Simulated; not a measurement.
# Run report: Hf$_{7}$AsO$_{16}$ (charge +1), geometry relaxation (part 1 of 4)

- system: Hf$_{7}$AsO$_{16}$ (defect cell, 24 atoms in the cell, total charge +1)
- method: DFT PBE, scalar-relativistic, plane waves, PAW, no spin polarisation

The structure derives from a Materials Project entry. It belongs to a series of runs on one base structure; here: As_Hf, charge +1, atoms relaxed at the host's cell.

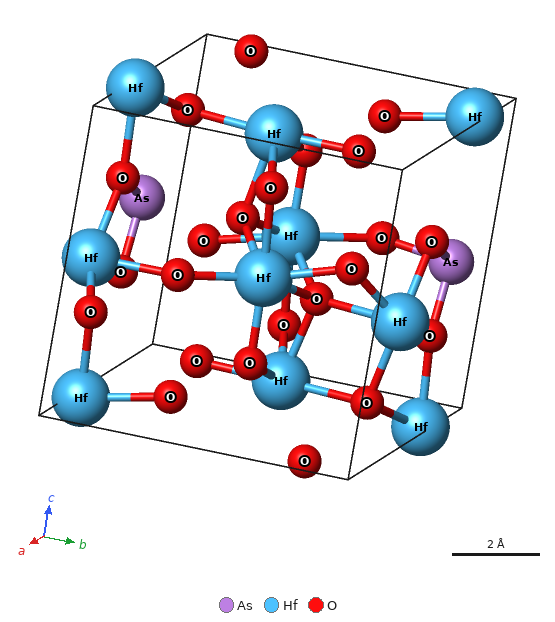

Figure 1. The structure as given in the input (ball-and-stick view of the cell of the calculation, seen slightly off an axis).

Key numbers:

- outcome: converged
- electrons treated: 292
- free energy: −124034.4050 eV
- Fermi energy: 14.282 eV
- gap on the k-point mesh: 2.83 eV
- final volume: 283.84 Å³
- largest force (length of the vector) at the end: 0.006 eV/Å
- hardware: 8 threads of Arm Neoverse V2, 24 GiB of memory available, shared host
- wall time: 54 s (CPU time 6.9 min)
- peak memory: 1.3 GiB

Remarks:

Spin–orbit coupling is left out, which matters for Hf.

Input:
```yaml
crystal:
  lattice:
    - [-4.2677985758, 0.0, -5.2715319766]
    - [5.1609175149, 5.2121208417, -0.0053570778]
    - [5.1609175149, -5.2121208417, -0.0053570778]
  atoms:
    - { symbol: As, position: [0.3272357725, -0.0096196529, 0.5457186381] }
    - { symbol: Hf, position: [0.2876998936, 0.5117281685, 0.0538342952] }
    - { symbol: Hf, position: [0.213058676, 0.4398546582, 0.4887364409] }
    - { symbol: Hf, position: [0.1979338296, 0.9438770946, 0.9740734695] }
    - { symbol: Hf, position: [0.7045819949, 0.4861418254, 0.9427791868] }
    - { symbol: Hf, position: [0.7227658713, 0.988900864, 0.4430700274] }
    - { symbol: Hf, position: [0.7927782903, 0.0560769339, 0.0217125712] }
    - { symbol: Hf, position: [0.7877012752, 0.5583010731, 0.5119558736] }
    - { symbol: O, position: [0.0152498097, 0.1100946477, 0.360225006] }
    - { symbol: O, position: [0.0233342569, 0.6081295314, 0.8662764995] }
    - { symbol: O, position: [0.479310971, 0.1338778776, 0.8938760397] }
    - { symbol: O, position: [0.4698625359, 0.6359003303, 0.385782313] }
    - { symbol: O, position: [0.9751404389, 0.3929187307, 0.1360493109] }
    - { symbol: O, position: [0.9518042886, 0.8819953719, 0.6456897547] }
    - { symbol: O, position: [0.5283108023, 0.3792607308, 0.6078386487] }
    - { symbol: O, position: [0.5197688268, 0.8660513125, 0.1099353114] }
    - { symbol: O, position: [0.6428712724, 0.0191870731, 0.6892530594] }
    - { symbol: O, position: [0.646978522, 0.5198199689, 0.194624736] }
    - { symbol: O, position: [0.8493103744, 0.8066961412, 0.9845769935] }
    - { symbol: O, position: [0.8573300463, 0.3115299152, 0.4851408841] }
    - { symbol: O, position: [0.3499806429, 0.482303294, 0.8056079854] }
    - { symbol: O, position: [0.3531646126, 0.9738274499, 0.3098497104] }
    - { symbol: O, position: [0.1601567243, 0.7098797495, 0.5256064702] }
    - { symbol: O, position: [0.1436702715, 0.1932669105, 0.0177867744] }
  host:
    lattice:
      - [5.1609175149, 0.0, -0.0053570778]
      - [0.0, 5.2121208417, 0.0]
      - [-0.8931189391, 0.0, 5.2768890544]
    atoms:
      - { symbol: Hf, position: [0.275734822, 0.457061289, 0.7083732281] }
      - { symbol: Hf, position: [0.724265178, 0.957061289, 0.7916267719] }
      - { symbol: Hf, position: [0.724265178, 0.542938711, 0.2916267719] }
      - { symbol: Hf, position: [0.275734822, 0.042938711, 0.2083732281] }
      - { symbol: O, position: [0.4491836591, 0.7427864425, 0.9766480951] }
      - { symbol: O, position: [0.5508163409, 0.2427864425, 0.5233519049] }
      - { symbol: O, position: [0.5508163409, 0.2572135575, 0.0233519049] }
      - { symbol: O, position: [0.4491836591, 0.7572135575, 0.4766480951] }
      - { symbol: O, position: [0.0671197899, 0.3286477954, 0.3484185038] }
      - { symbol: O, position: [0.9328802101, 0.8286477954, 0.1515814962] }
      - { symbol: O, position: [0.9328802101, 0.6713522046, 0.6515814962] }
      - { symbol: O, position: [0.0671197899, 0.1713522046, 0.8484185038] }
total_charge: 1
basis:
  ecutwfc: 420
  xc_grid: 2
kpoints:
  mp_grid: { grid: [2, 2, 2], shift: [0.5, 0.5, 0.5] }
hamiltonian:
  xc: pbe
scf:
  occupations: { method: gaussian, width: 0.02 }
output:
  forces: true
  stress: false
  eigenvalues: true
  charged_corrections:
    defect_position: [0.29162677, 0.01221144, 0.55515015]
    epsilon: [[21.7102, 0.0, 1.5794], [0.0, 19.8706, 0.0], [1.5794, 0.0, 16.4009]]
  write_density: true
  write_potential: true
  elf: true
  volumetric_format: npy
relax:
  adjacent_minimum: "off"
  f_tol: 0.03
  max_steps: 40
```

Run as:
```bash
dft run input.yaml --threads 8 --pin off --max-ram 16384MiB --backend cpu --events-out ev --progress --plain --runs-dir out
```

Log:
```
Engine: dft, aarch64-unknown-linux-gnu
Pseudopotentials: kind: paw
Pseudopotential: As, paw, valence charge 15, recommended cutoff 420 eV (normal), As.paw
Pseudopotential: Hf, paw, valence charge 26, recommended cutoff 420 eV (normal), Hf.paw
Pseudopotential: O, paw, valence charge 6, recommended cutoff 420 eV (normal), O.paw
Functional definition: PBE
  parameter kappa = 0.804
  parameter beta = 0.06672455060314922
  exchange = pbe_x(kappa = kappa, mu = beta*pi^2/3)
  correlation = pbe_c(beta = beta)
Crystal: 24 atoms, lattice volume = 283.840 Å³
Basis set: ecut = 420 eV, 5549 PW (Γ), exchange–correlation on 96×100×100 points (8 copies of the dense FFT grid, shifted against one another)
Bands: 176, of which v1, the nominal top of the filled ones, is band 146 counted from 1 (145 counted from 0)
Symmetry: 1 space group operations
Space group: P1 (ITA 1), of the structure as read, at distance tolerance 6.6e-5 Å
k-points: 4 of 8 (time reversal used)
Non-local potential: As, projectors of the file, l = 0: 2, l = 1: 2, l = 2: 3, l = 3: 1
Non-local potential: Hf, projectors of the file, l = 0: 3, l = 1: 2, l = 2: 2, l = 3: 3
Non-local potential: O, projectors of the file, l = 0: 2, l = 1: 2, l = 2: 1
PAW form: soft (Blöchl's): semilocal exchange-correlation on the pseudo side does not see the compensation charge
PAW one-centre angular grid: As, 590 points (default); XC on 64 Gauss nodes
PAW one-centre angular grid: Hf, 590 points (default); XC on 64 Gauss nodes
PAW one-centre angular grid: O, 110 points (default); XC on 64 Gauss nodes
Initial density: superposition of atomic densities (neutral atoms scaled as one to the charged cell's electrons: chi_scale 0, normalization atom), corrected by the library's trained network
Initial wavefunctions: pseudopotential atomic-orbital guess
Functional: x = pbe(κ = 0.804, μ = 0.2195149727645171), c = pbe(β = 0.06672455060314922)
SCF iter   1: F=—  HF=-124034.785405 eV  |F-HF|=—  |Δ(HF+E_count)|=         —  Δρ=3.03e-2  dr2=4.37e0  ethr=1.77e-3  ⟨swp⟩=5.0  Hψ=2094  notcnv=0  defer=84
preconditioner: auto → Resta (q_TF=auto, 2.741 Å⁻¹)  ε∞=4.8  [insulator: Δε(μ)=1.417 eV  Ē_g=18.749 eV  σ=0.020 eV  W_gap=1.00  n_scr=100 (ndim 8)  ℏωp=36.7 eV  f_vac=0.084  D(μ)=0.00/eV (n_scr^D=0)  ε∞_Penn≈4.8]
SCF iter   2: F=—  HF=-124033.653571 eV  |F-HF|=—  |Δ(HF+E_count)|=    1.13e0  Δρ=1.42e-2  dr2=7.77e-1  ethr=1.50e-3  ⟨swp⟩=2.0  Hψ=1033  notcnv=0  defer=91
SCF iter   3: F=—  HF=-124033.412250 eV  |F-HF|=—  |Δ(HF+E_count)|=   2.41e-1  Δρ=7.68e-3  dr2=2.06e-1  ethr=2.66e-4  ⟨swp⟩=4.0  Hψ=1235  notcnv=0  defer=91
SCF iter   4: F=—  HF=-124033.365750 eV  |F-HF|=—  |Δ(HF+E_count)|=   4.65e-2  Δρ=3.19e-3  dr2=2.52e-2  ethr=7.04e-5  ⟨swp⟩=2.0  Hψ=1409  notcnv=0  defer=91
SCF iter   5: F=—  HF=-124033.367394 eV  |F-HF|=—  |Δ(HF+E_count)|=   1.64e-3  Δρ=2.37e-3  dr2=1.52e-2  ethr=8.63e-6  ⟨swp⟩=2.0  Hψ=1226  notcnv=0  defer=91
SCF iter   6: F=—  HF=-124033.366046 eV  |F-HF|=—  |Δ(HF+E_count)|=   1.35e-3  Δρ=5.77e-4  dr2=9.12e-4  ethr=5.21e-6  ⟨swp⟩=2.0  Hψ=1064  notcnv=0  defer=91
SCF iter   7: F=—  HF=-124033.365823 eV  |F-HF|=—  |Δ(HF+E_count)|=   2.22e-4  Δρ=2.51e-4  dr2=2.04e-4  ethr=3.12e-7  ⟨swp⟩=2.0  Hψ=1197  notcnv=0  defer=91
SCF iter   8: F=—  HF=-124033.365865 eV  |F-HF|=—  |Δ(HF+E_count)|=   4.18e-5  Δρ=1.57e-4  dr2=6.13e-5  ethr=6.97e-8  ⟨swp⟩=2.0  Hψ=1221  notcnv=0  defer=91
SCF iter   9: F=-124033.365875 eV  HF=-124033.365877 eV  |F-HF|=1.53e-6  |Δ(HF+E_count)|=   1.18e-5  Δρ=7.73e-5  dr2=1.73e-5  ethr=7.71e-9  ⟨swp⟩=16.5  Hψ=7351  notcnv=0
SCF 1 converged in 9 iterations: F = -124033.365875 eV  dr2 = 1.73e-5
  greatest PAW one-centre occupation: 1.000 electrons in one spin orbital (limit 2), on the As atom at site 0 (counted from 0), in its partial waves of l = 2
relax step   1: F+E_penalty+E_count = -124033.36587537 eV  Δ(F+E_penalty+E_count) = +0.000e0 eV  max|allowed force component| = 9.105e-1 eV/Å  Δτ_max = 0.0000 Å  (9 SCF iters, dr2 threshold 2.25e-5 eV, accepted)
Initial density: handed on by an earlier stage of this run
Initial wavefunctions: those handed on with the density
iter 1 solved again at ethr=5.85e-5 eV; its pass at ethr=3.10e-3 eV (dr2=1.71e-1 eV) is discarded
SCF iter   1: F=—  HF=-124033.776231 eV  |F-HF|=—  |Δ(HF+E_count)|=         —  Δρ=1.07e-2  dr2=1.68e-1  ethr=5.85e-5  ⟨swp⟩=2.0  Hψ=2148  notcnv=0  defer=89
preconditioner: auto → Resta (q_TF=auto, 2.741 Å⁻¹)  ε∞=4.9  [insulator: Δε(μ)=1.158 eV  Ē_g=18.554 eV  σ=0.020 eV  W_gap=1.00  n_scr=100 (ndim 8)  ℏωp=36.7 eV  f_vac=0.088  D(μ)=0.00/eV (n_scr^D=0)  ε∞_Penn≈4.9]
SCF iter   2: F=—  HF=-124033.750462 eV  |F-HF|=—  |Δ(HF+E_count)|=   2.58e-2  Δρ=5.36e-3  dr2=3.17e-2  ethr=5.74e-5  ⟨swp⟩=3.0  Hψ=846  notcnv=0  defer=89
SCF iter   3: F=—  HF=-124033.748716 eV  |F-HF|=—  |Δ(HF+E_count)|=   1.75e-3  Δρ=2.38e-3  dr2=1.23e-2  ethr=1.09e-5  ⟨swp⟩=2.2  Hψ=1126  notcnv=0  defer=89
SCF iter   4: F=—  HF=-124033.747449 eV  |F-HF|=—  |Δ(HF+E_count)|=   1.27e-3  Δρ=6.31e-4  dr2=8.77e-4  ethr=4.22e-6  ⟨swp⟩=2.0  Hψ=1144  notcnv=0  defer=89
SCF iter   5: F=—  HF=-124033.747508 eV  |F-HF|=—  |Δ(HF+E_count)|=   5.90e-5  Δρ=3.17e-4  dr2=2.51e-4  ethr=3.00e-7  ⟨swp⟩=2.0  Hψ=1171  notcnv=0  defer=89
SCF iter   6: F=—  HF=-124033.747498 eV  |F-HF|=—  |Δ(HF+E_count)|=   1.06e-5  Δρ=1.03e-4  dr2=2.38e-5  ethr=1.77e-8  ⟨swp⟩=16.0  Hψ=6633  notcnv=0
SCF iter   7: F=-124033.747502 eV  HF=-124033.747504 eV  |F-HF|=1.49e-6  |Δ(HF+E_count)|=   6.17e-6  Δρ=5.36e-5  dr2=6.86e-6  ethr=8.14e-9  ⟨swp⟩=11.0  Hψ=6712  notcnv=0
SCF 2 converged in 7 iterations: F = -124033.747502 eV  dr2 = 6.86e-6
relax step   2: F+E_penalty+E_count = -124033.74750244 eV  Δ(F+E_penalty+E_count) = -3.816e-1 eV  max|allowed force component| = 6.583e-1 eV/Å  Δτ_max = 0.1171 Å  (7 SCF iters, dr2 threshold 5.18e-5 eV, accepted)
SCF iter   1: F=—  HF=-124034.029353 eV  |F-HF|=—  |Δ(HF+E_count)|=         —  Δρ=1.60e-2  dr2=3.51e-1  ethr=1.14e-3  ⟨swp⟩=3.0  Hψ=1555  notcnv=0  defer=89
preconditioner: auto → Resta (q_TF=auto, 2.741 Å⁻¹)  ε∞=4.9  [insulator: Δε(μ)=2.306 eV  Ē_g=18.584 eV  σ=0.020 eV  W_gap=1.00  n_scr=100 (ndim 8)  ℏωp=36.7 eV  f_vac=0.089  D(μ)=0.00/eV (n_scr^D=0)  ε∞_Penn≈4.9]
SCF iter   2: F=—  HF=-124033.983418 eV  |F-HF|=—  |Δ(HF+E_count)|=   4.59e-2  Δρ=8.02e-3  dr2=7.20e-2  ethr=1.20e-4  ⟨swp⟩=2.2  Hψ=1033  notcnv=0  defer=87
SCF iter   3: F=—  HF=-124033.982005 eV  |F-HF|=—  |Δ(HF+E_count)|=   1.41e-3  Δρ=3.00e-3  dr2=2.16e-2  ethr=2.47e-5  ⟨swp⟩=2.0  Hψ=1102  notcnv=0  defer=87
SCF iter   4: F=—  HF=-124033.980087 eV  |F-HF|=—  |Δ(HF+E_count)|=   1.92e-3  Δρ=8.36e-4  dr2=1.66e-3  ethr=7.39e-6  ⟨swp⟩=2.0  Hψ=1049  notcnv=0  defer=87
SCF iter   5: F=—  HF=-124033.980075 eV  |F-HF|=—  |Δ(HF+E_count)|=   1.16e-5  Δρ=4.35e-4  dr2=4.11e-4  ethr=5.70e-7  ⟨swp⟩=2.0  Hψ=1138  notcnv=0  defer=87
SCF iter   6: F=—  HF=-124033.980108 eV  |F-HF|=—  |Δ(HF+E_count)|=   3.25e-5  Δρ=1.52e-4  dr2=5.78e-5  ethr=1.41e-7  ⟨swp⟩=2.0  Hψ=1173  notcnv=0  defer=87
SCF iter   7: F=-124033.980121 eV  HF=-124033.980123 eV  |F-HF|=1.95e-6  |Δ(HF+E_count)|=   1.55e-5  Δρ=7.64e-5  dr2=1.46e-5  ethr=9.28e-9  ⟨swp⟩=17.0  Hψ=7545  notcnv=0
SCF 3 converged in 7 iterations: F = -124033.980121 eV  dr2 = 1.46e-5
relax step   3: F+E_penalty+E_count = -124033.98012149 eV  Δ(F+E_penalty+E_count) = -2.326e-1 eV  max|allowed force component| = 7.073e-1 eV/Å  Δτ_max = 0.1925 Å  (7 SCF iters, dr2 threshold 2.71e-5 eV, accepted)
SCF iter   1: F=—  HF=-124034.145051 eV  |F-HF|=—  |Δ(HF+E_count)|=         —  Δρ=5.97e-3  dr2=5.94e-2  ethr=1.95e-4  ⟨swp⟩=4.0  Hψ=1442  notcnv=0  defer=93
preconditioner: auto → Resta (q_TF=auto, 2.741 Å⁻¹)  ε∞=4.9  [insulator: Δε(μ)=2.159 eV  Ē_g=18.584 eV  σ=0.020 eV  W_gap=1.00  n_scr=100 (ndim 8)  ℏωp=36.7 eV  f_vac=0.088  D(μ)=0.00/eV (n_scr^D=0)  ε∞_Penn≈4.9]
SCF iter   2: F=—  HF=-124034.134251 eV  |F-HF|=—  |Δ(HF+E_count)|=   1.08e-2  Δρ=2.94e-3  dr2=1.21e-2  ethr=2.03e-5  ⟨swp⟩=2.0  Hψ=839  notcnv=0  defer=93
SCF iter   3: F=—  HF=-124034.132862 eV  |F-HF|=—  |Δ(HF+E_count)|=   1.39e-3  Δρ=1.14e-3  dr2=3.16e-3  ethr=4.14e-6  ⟨swp⟩=2.0  Hψ=1174  notcnv=0  defer=93
SCF iter   4: F=—  HF=-124034.132455 eV  |F-HF|=—  |Δ(HF+E_count)|=   4.06e-4  Δρ=3.46e-4  dr2=2.79e-4  ethr=1.08e-6  ⟨swp⟩=2.0  Hψ=1056  notcnv=0  defer=93
SCF iter   5: F=—  HF=-124034.132471 eV  |F-HF|=—  |Δ(HF+E_count)|=   1.60e-5  Δρ=1.88e-4  dr2=9.11e-5  ethr=3.42e-8  ⟨swp⟩=15.2  Hψ=6560  notcnv=0
SCF iter   6: F=-124034.132461 eV  HF=-124034.132459 eV  |F-HF|=1.78e-6  |Δ(HF+E_count)|=   1.20e-5  Δρ=5.26e-5  dr2=6.50e-6  ethr=3.12e-8  ⟨swp⟩=12.0  Hψ=7008  notcnv=0
SCF 4 converged in 6 iterations: F = -124034.132461 eV  dr2 = 6.50e-6
relax step   4: F+E_penalty+E_count = -124034.13246102 eV  Δ(F+E_penalty+E_count) = -1.523e-1 eV  max|allowed force component| = 4.320e-1 eV/Å  Δτ_max = 0.0863 Å  (6 SCF iters, dr2 threshold 1.00e-4 eV, accepted)
SCF iter   1: F=—  HF=-124034.476273 eV  |F-HF|=—  |Δ(HF+E_count)|=         —  Δρ=2.16e-2  dr2=6.79e-1  ethr=3.09e-3  ⟨swp⟩=4.2  Hψ=1711  notcnv=0
preconditioner: auto → Resta (q_TF=auto, 2.741 Å⁻¹)  ε∞=4.9  [insulator: Δε(μ)=2.727 eV  Ē_g=18.602 eV  σ=0.020 eV  W_gap=1.00  n_scr=100 (ndim 8)  ℏωp=36.7 eV  f_vac=0.085  D(μ)=0.00/eV (n_scr^D=0)  ε∞_Penn≈4.9]
SCF iter   2: F=—  HF=-124034.372380 eV  |F-HF|=—  |Δ(HF+E_count)|=   1.04e-1  Δρ=1.09e-2  dr2=1.55e-1  ethr=2.33e-4  ⟨swp⟩=2.0  Hψ=835  notcnv=0  defer=97
SCF iter   3: F=—  HF=-124034.365815 eV  |F-HF|=—  |Δ(HF+E_count)|=   6.56e-3  Δρ=4.01e-3  dr2=4.02e-2  ethr=5.32e-5  ⟨swp⟩=3.2  Hψ=1186  notcnv=0  defer=97
SCF iter   4: F=—  HF=-124034.360857 eV  |F-HF|=—  |Δ(HF+E_count)|=   4.96e-3  Δρ=1.18e-3  dr2=3.21e-3  ethr=1.38e-5  ⟨swp⟩=2.0  Hψ=1174  notcnv=0  defer=97
SCF iter   5: F=—  HF=-124034.361239 eV  |F-HF|=—  |Δ(HF+E_count)|=   3.82e-4  Δρ=4.90e-4  dr2=5.70e-4  ethr=1.10e-6  ⟨swp⟩=2.0  Hψ=1084  notcnv=0  defer=97
SCF iter   6: F=—  HF=-124034.361209 eV  |F-HF|=—  |Δ(HF+E_count)|=   3.05e-5  Δρ=1.91e-4  dr2=7.32e-5  ethr=1.95e-7  ⟨swp⟩=2.0  Hψ=1059  notcnv=0  defer=97
SCF iter   7: F=-124034.361233 eV  HF=-124034.361233 eV  |F-HF|=5.70e-9  |Δ(HF+E_count)|=   2.40e-5  Δρ=6.24e-5  dr2=9.50e-6  ethr=2.38e-8  ⟨swp⟩=16.2  Hψ=7550  notcnv=0
SCF 5 converged in 7 iterations: F = -124034.361233 eV  dr2 = 9.50e-6
relax step   5: F+E_penalty+E_count = -124034.36123292 eV  Δ(F+E_penalty+E_count) = -2.288e-1 eV  max|allowed force component| = 4.419e-1 eV/Å  Δτ_max = 0.2000 Å  (7 SCF iters, dr2 threshold 6.96e-5 eV, accepted)
```
